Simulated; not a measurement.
# ZrO2 (P2_1/c): Y_Zr, q = +1, part 2 of 2

How does the lattice of ZrO2 (P2_1/c) respond to Y_Zr at charge +1, and which states lie at the filling edge? The model is a cell of 96 host atoms with 1 Zr taken out and 1 Y put in.

Plane-wave PAW DFT, r2SCAN; relaxation and single points of a defect supercell at fixed charge in a uniform background.

So far: The starting structure; Geometry, r2SCAN.

### 3. Single point

Level of this step: plane-wave PAW DFT, r2SCAN; single point of a charged defect supercell on the structure relaxed with r2SCAN; PAW set soft_1.

Defect states can disperse in a cell of this size, so the energy is taken again at a 2×2×2 shifted mesh, on the relaxed structure. This run also reports how far each state near the gap is spread, and the spin density at the nuclei.

The sampling is now a 2×2×2 shifted mesh.

File qp1_M2.point/input.yaml:

```yaml
crystal:
  checkpoint: "../qp1_M2.relax.run"
  host: checkpoint
total_charge: 1
basis:
  ecutwfc: 500
  xc_grid: 2
hamiltonian:
  xc: r2scan
  pseudopotentials: { kind: paw, paw: { folder: soft_1 } }
kpoints:
  mp_grid: { grid: [2, 2, 2], shift: [0.5, 0.5, 0.5] }
magnetization:
  spin_polarized: true
  initial_magnetization: 2
  spin_locking: { lock_magnetization: hard }
scf:
  occupations: { method: fermi_dirac, width: 0.01 }
  max_iter: 60
output:
  forces: true
  eigenvalues: true
  charged_corrections:
    epsilon: [[5.41, 0.0, 0.17], [0.0, 5.46, 0.0], [0.17, 0.0, 5.06]]
    static_epsilon: [[24.57, 0.0, 1.56], [0.0, 22.75, 0.0], [1.56, 0.0, 17.9]]
    defect_position: [0.638072, 0.521056, 0.60488]
  eigenstates: { localisation: true }
  populations: true
  efg: {}
  band_densities: [{ bands: [v1, v1] }, { bands: [c1, c1] }]
  write_density: true
  write_potential: true
  volumetric_format: npy
  elf: true
checkpoint:
  read: "../qp1_M2.relax.run"
  write: "../qp1_M2.point.run"
  compress: false
  write_wavefunctions: false
  write_every: 100000
```

Launch:

```
dft run input.yaml --threads 4 --pin off --max-ram 15073MiB --backend cpu --events-out ev --progress --plain --runs-dir out
```

Numbers of over 12 decimals in the logs are rounded to 6 here.

The log of the run:

```text
[...]
crystal.checkpoint: the structure is that of <dir>, a `relax` run, at its step 7: its result, under r2scan at a charge of 1 e; 96 atoms read, 0 with a starting moment; crystal.structure_sha256 for this input is
Y, Zr: output.efg is read without spin–orbit coupling, which moves field gradients at and beside such atoms by some per cent and up to a factor of two; PAW files take it under magnetization.noncollinear and magnetization.spin_orbit
[...]
Crystal: 96 atoms, lattice volume = 1132.759 Å³
Basis set: ecut = 500 eV, 28759 PW (Γ), exchange–correlation on 160×160×160 points (8 copies of the dense FFT grid, shifted against one another)
Bands: 480, of which v1, the nominal top of the filled ones, is band 383 counted from 1 (382 counted from 0)
Symmetry: 1 space group operations
[...]
k-points: 4 of 8 (time reversal used)
[...]
Stability of the state it starts from, as read at its close in the collinear treatment: not read, because the mixer in use, unlike msr1, does not test its closes by its own steps (another_mixer); its run was given moments
Starting moments: Σ|m| = 2 μB on 96 of 96 sites; this step starts from the density that it was given
[...]
SCF iter   9: F=-170496.173715 eV  HF=-170496.173715 eV  |F-HF|=4.42e-9  |Δ(HF+E_count)|=   3.33e-8  Δρ=5.03e-7 (↑4.62e-7 ↓5.03e-7)  dr2=6.85e-9  dr2_τ=1.49e-10  dr2_m=1.83e-10  M=2.000 μB ∫|m|=2.631 μB  ethr=9.10e-12  ⟨swp⟩=7.0  Hψ=19132  notcnv=0
SCF 1 converged in 9 iterations: F = -170496.173715 eV  dr2 = 6.85e-9
[...]
this state was not tested for a lower state beside it, because the mixer in use, unlike msr1, does not test its closes by its own steps (another_mixer; see scf.mixing.algorithm and scf.lower_state_search)
SCF converged after 9 iterations
Magnetization: 2.0000 μB (384.0000 up, 382.0000 down)
Absolute magnetization: 2.6311 μB (∫|ρ↑−ρ↓|, with the PAW one-centre terms)
[...]
Per-site moments (μB) at R_I (Å): [(-0.0043296, 0.848229), (-0.00299763, 0.849121), (-0.00314916, 0.849611), [... 93 left out ...]
Free energy (F): -170496.173715 eV
[...]
Internal energy: -170496.173696 eV  (E = F + TS)
E sigma→0 (E₀):  -170496.173705 eV
Entropy (-TS):   -0.000019 eV (-0.000 meV/atom)
Fermi energy:    9.885783 (↑ 12.035704, ↓ 9.885110) eV
[...]
--- Forces (eV/Å), atoms counted from 1 ---
  atom   1  Zr    -0.00356811     0.00676010    -0.00003030
  atom   2  Zr    -0.00416894     0.00855109     0.00084665
  [... 21 atoms left out ...]
  atom  24  O     -0.01162179    -0.00487668    -0.00182036
  [... 33 atoms left out ...]
  atom  58  O     -0.01000324    -0.00074681    -0.00810715
  [... 9 atoms left out ...]
  atom  68  O      0.00120913    -0.00435158     0.01199879
  [... 8 atoms left out ...]
  atom  77  O      0.00558756     0.00590128     0.00675185
  [... 8 atoms left out ...]
  atom  86  Zr     0.00099597     0.00448948     0.00056493
  [... 1 atom left out ...]
  atom  88  Y     -0.01117267     0.00533955     0.00552775
  [... 1 atom left out ...]
  atom  90  O     -0.00797775    -0.00184143    -0.00003906
  atom  91  O      0.00524867    -0.00234792     0.00520827
  [... 1 atom left out ...]
  atom  93  O     -0.00683842     0.00463158    -0.00775807
  [... 3 atoms left out ...]
  max |Σ_I F_I| component: 8.24e-4 eV/Å
--- PAW observables at the nuclei: V_zz in 10²¹ V/m², potentials from the cell's mean, atoms counted from 1 ---
  atom   1  Zr V_zz =    +5.645352   η = 0.1922   by run symmetry: allowed
            electrostatic potential = -5924.666522 V   contact ρ = 508398.514201 e/Å³   contact ρ_s (e/Å³): all electrons -0.060434, valence -0.067395
  [... 44 lines on atoms farther from the defect left out ...]
  atom  24  O  V_zz =    -2.723243   η = 0.5980   by run symmetry: allowed
[...]
atom  58  O  V_zz =    +0.770823   η = 0.3526   by run symmetry: allowed
[...]
atom  68  O  V_zz =    -1.981032   η = 0.5045   by run symmetry: allowed
[...]
atom  77  O  V_zz =    -3.017399   η = 0.8004   by run symmetry: allowed
[...]
atom  86  Zr V_zz =    +3.982319   η = 0.5956   by run symmetry: allowed
[...]
atom  88  Y  V_zz =    +5.489230   η = 0.0821   by run symmetry: allowed
[...]
atom  90  O  V_zz =    +2.277270   η = 0.5215   by run symmetry: allowed
[...]
atom  91  O  V_zz =    -1.559074   η = 0.4315   by run symmetry: allowed
[...]
atom  93  O  V_zz =    -2.457622   η = 0.4502   by run symmetry: allowed
[...]
F Makov-Payne    = n/a  (the rows are of the electrons' constant alone; dft place-levels tells what screens the charge)
[...]
--- Band table (eV; the first three rows and the last of 8) ---
[...]
[... further k-points left out ...]
--- Löwdin populations: 96 sites ---
  site symbol       q [e]    m [muB]
     0     Zr     10.4395    -0.0150
     1     Zr     10.4368    -0.0105
  [... 21 atoms left out ...]
    23      O      6.6606     0.0676
  [... 33 atoms left out ...]
    57      O      6.7185     0.0027
  [... 9 atoms left out ...]
    67      O      6.7214     0.0044
  [... 8 atoms left out ...]
    76      O      6.6572     0.1063
  [... 8 atoms left out ...]
    85     Zr     10.4292    -0.0121
  [... 1 atom left out ...]
    87      Y      9.8714    -0.0090
  [... 1 atom left out ...]
    89      O      6.6527     0.1026
    90      O      6.7312     0.0049
  [... 1 atom left out ...]
    92      O      6.7305     0.0046
  [... 3 atoms left out ...]
  spilling = 0.004064 (of n_electrons = 766.000000)
--- Band densities, each state counted as filled ---
  window                                       electrons  max residual (eV)  cut levels
  bands: [v1, v1]                    1.000000 + 1.000000             5.9e-5           0
  bands: [c1, c1]                    1.000000 + 1.000000             6.1e-5           0
```

Elapsed: 12 min, on 4 threads of Arm Neoverse V2, shared host; peak memory 12 GiB; 45 min of CPU time.

In the SCF lines HF is the Harris–Foulkes energy and dr2 the Hartree energy of the density residual, in eV; the loop may stop once dr2 is under the threshold and the program's other checks hold. Hψ counts applications of the Hamiltonian.

Under r2SCAN at a 2×2×2 shifted mesh the largest force component on this structure is 0.02 eV/Å.

States next to the filling edge at the first k-point, on the run's own zero (eigenstates.tsv). The participation number counts the atoms that a state is spread over, of 96; bands count from 0.

```
spin  band  energy (eV)  occupation  participation  largest share on  share
down   376        9.565        1.00           35.7               O42   0.08
down   377        9.601        1.00           32.8               O77   0.11
down   378        9.633        1.00           44.3               O90   0.05
down   379        9.661        1.00           40.6               O90   0.05
down   380        9.711        1.00           45.9               O77   0.06
down   381        9.796        1.00           37.0               O90   0.05
down   382        9.973        0.00           23.0               O71   0.06
down   383       10.019        0.00           22.2               O77   0.08
down   384       14.329        0.00           58.7               Zr4   0.03
down   385       14.415        0.00           61.0              Zr16   0.03
down   386       14.512        0.00           59.5               Zr4   0.03
  up   378        9.498        1.00           53.3               O90   0.04
  up   379        9.525        1.00           43.7               O77   0.07
  up   380        9.578        1.00           43.6               O66   0.04
  up   381        9.633        1.00           49.3               O24   0.06
  up   382        9.717        1.00           30.2               O29   0.05
  up   383        9.761        1.00           29.7               O77   0.05
  up   384       14.333        0.00           58.5               Zr4   0.03
  up   385       14.417        0.00           60.7              Zr16   0.03
  up   386       14.510        0.00           59.4               Zr4   0.03
  up   387       14.628        0.00           50.1               Zr2   0.04
  up   388       14.646        0.00           44.2              Zr39   0.06
```

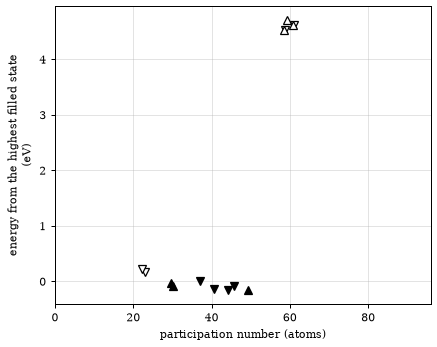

States next to the filling edge at the first k-point: energy against spread. Filled marks are occupied, open marks empty; triangles up and down are the spins.

Under r2SCAN at the first k-point of a 2×2×2 shifted mesh, the highest filled state is spin down, spread over 37 of 96 atoms, and the lowest empty one, 0.18 eV above it, is spin down, spread over 23 of 96 atoms.

Valence electrons by atom (Löwdin), nearest atoms first, with the excess over far atoms of the same element, which can also hold differences between inequivalent host sites (the log counts sites from 0):

```
atom  distance from the centre (Å)  electrons  excess
 Y88                          0.05      9.871       -
 O90                          2.15      6.653  -0.062
 O24                          2.18      6.661  -0.054
 O91                          2.27      6.731   0.016
 O77                          2.28      6.657  -0.058
 O68                          2.28      6.721   0.006
 O93                          2.34      6.730   0.015
 O58                          2.36      6.719   0.004
```

The largest moments in the atoms' spheres: O77 0.09, O90 0.09, O71 0.08, O35 0.07, O48 0.07, O11 0.07 μB.

Contact couplings A = (2/3) μ0 ge μB gN μN ρs / (2S h), for each element's most abundant magnetic isotope:

```
atom  isotope  distance from the centre (Å)  contact spin density (e/Å³)  A (MHz)
 O77      17O                          2.28                        0.102     -4.6
 O90      17O                          2.15                       0.0996     -4.5
 O71      17O                          4.30                       0.0903     -4.1
 O35      17O                          4.58                       0.0832     -3.7
 O48      17O                          4.51                       0.0809     -3.6
 O11      17O                          3.74                       0.0801     -3.6
 O95      17O                          5.04                       0.0763     -3.4
 O41      17O                          4.91                       0.0759     -3.4
 O72      17O                          3.61                       0.0754     -3.4
 O17      17O                          6.66                       0.0747     -3.4
```

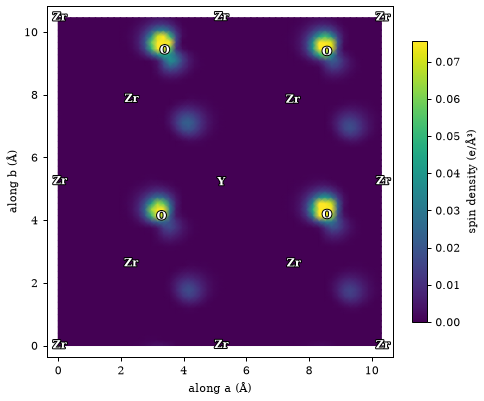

Spin density in the ab plane at fractional z = 0.605, through the centre, with atoms of Zr and O and Y within 0.45 Å of it.

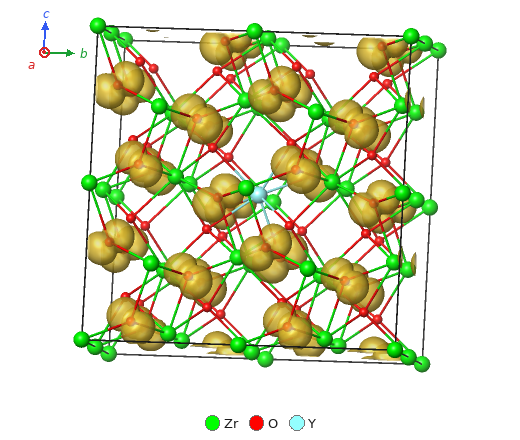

Surface of spin density = 0.0096 e/Å³, which holds about 70 % of the integral of its size. Bonds to atoms that aren't drawn are left out.

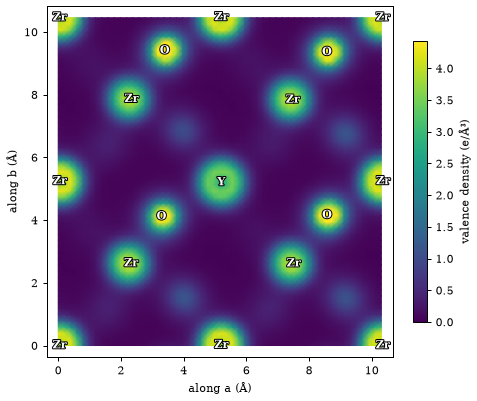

Valence density in the ab plane at fractional z = 0.605, through the centre, with atoms of Zr and O and Y within 0.45 Å of it. It is the smooth field of the valence electrons, not physical close to the nuclei.

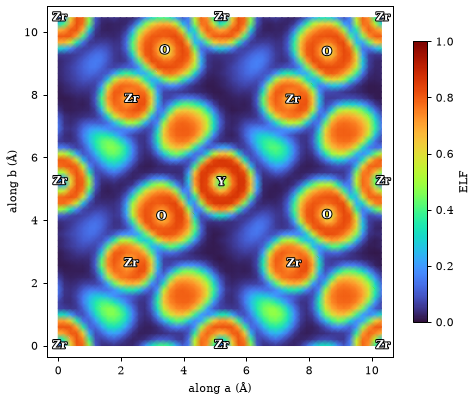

ELF in the ab plane at fractional z = 0.605, through the centre, with atoms of Zr and O and Y within 0.45 Å of it. It is the smooth field of the valence electrons, not physical close to the nuclei.

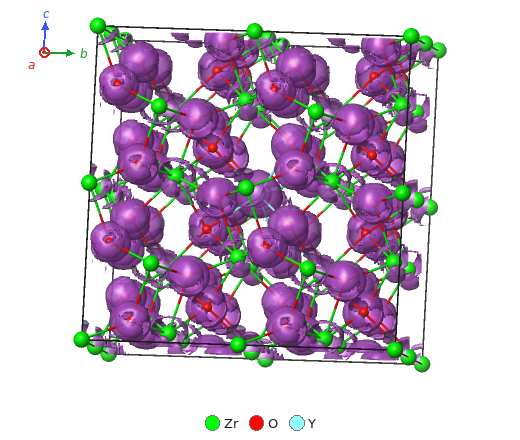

Surface of ELF = 0.81. Bonds to atoms that aren't drawn are left out.

From the caveats of place-levels on the r2SCAN run of this state at a 2×2×2 shifted mesh, each cut to its opening words:

- charge +1 (2 μB): it parts from the run at its places by a charge that spreads by about 4.6 Å along one vector (1.8 Å or more is wide), by its potential at epsilon [[5.41, 0, [...]
- charge +1 (2 μB): a band-filling correction moves a carrier to the host's band edge, which changes its energy by -0.032 eV
- charge +1 (2 μB): the far atoms show a dipole or second moment of the defect's charge, for which the correction takes or leaves out 0.075 eV: further moments aren't read, and [...]
- charge +1 (2 μB): its displacements don't fall off away from the defect: farther atoms stand 0.016 Å off the host's places
- charge +1 (2 μB): flagged: stability check not made

### 4. Outcome

| Property | Result |
| --- | --- |
| charge | +1 |
| total moment | 2.00 μB, locked in the input |
| energy gained in the first finished relaxation of this state as set up | 2.67 eV, from the randomly displaced start |
| largest displacement from the ideal sites | 0.13 Å |
| neighbours of Y88 | O 2.17, O 2.19, O 2.24, O 2.29, O 2.30, O 2.32, O 2.35 Å |
| move of Y88 off its site | 0.05 Å |
| highest filled state at the first k-point | spin down, spread over 37 of 96 atoms |
| lowest empty state at the first k-point | 0.18 eV above it, spin down, spread over 23 of 96 atoms |
| largest moment in an atom's sphere | 0.09 μB on O77; 1 other comes within a tenth of that |

At charge +1 the cell relaxes by 2.67 eV from its start (a figure that depends in part on that start) in its first finished relaxation; after the last one (r2SCAN) atoms stand up to 0.13 Å from the ideal sites; at the first k-point the highest filled state is spread over 37 of 96 atoms and the lowest empty one lies 0.18 eV above it. place-levels (r2SCAN) holds charge +1 at 2 μB (lowest) and 0 μB (0.09 eV over the lowest), and puts (+1/0) at -0.04 eV (with band filling) above the valence top, with a gap of 4.16 eV. The energy fell by 2.675 eV from the randomly displaced start; against the sites as typed, O68 ends farthest off, by 0.13 Å. Against a neutral run at the same places, place-levels reads the difference in charge as wide (4.63 Å where it is widest against the cell, wide from 1.82 Å); the carrier so read can be that of either run. Under r2SCAN at a 2×2×2 shifted mesh, the place-levels run that reads this state adds a band-filling term of -0.03 eV, which it does where it finds carriers beyond a band edge of the host. Under r2SCAN the spin or a carrier reads as spread out; as far as it is, those hyperfine couplings shrink as the cell grows and aren't those of a centre alone. Keep in mind: r2SCAN makes the gap too small and tends to spread out bound carriers.

[Logs are printed without paths, hosts, clocks, repeated set-up lines and the standing remarks that a program may print on its own settings, such as how far it seeks lower states.]

[Hosts, paths, dates, database ids (printed as entryN), source tags and the programs' standing remarks are cut or masked in the printed files.]

[A defect's name tells the site on which it was built; relaxed atoms can leave that site.]

[For some hosts the program warned that the k-mesh of the response run may be too coarse for force constants and the static dielectric constant; such warnings are not shown here.]
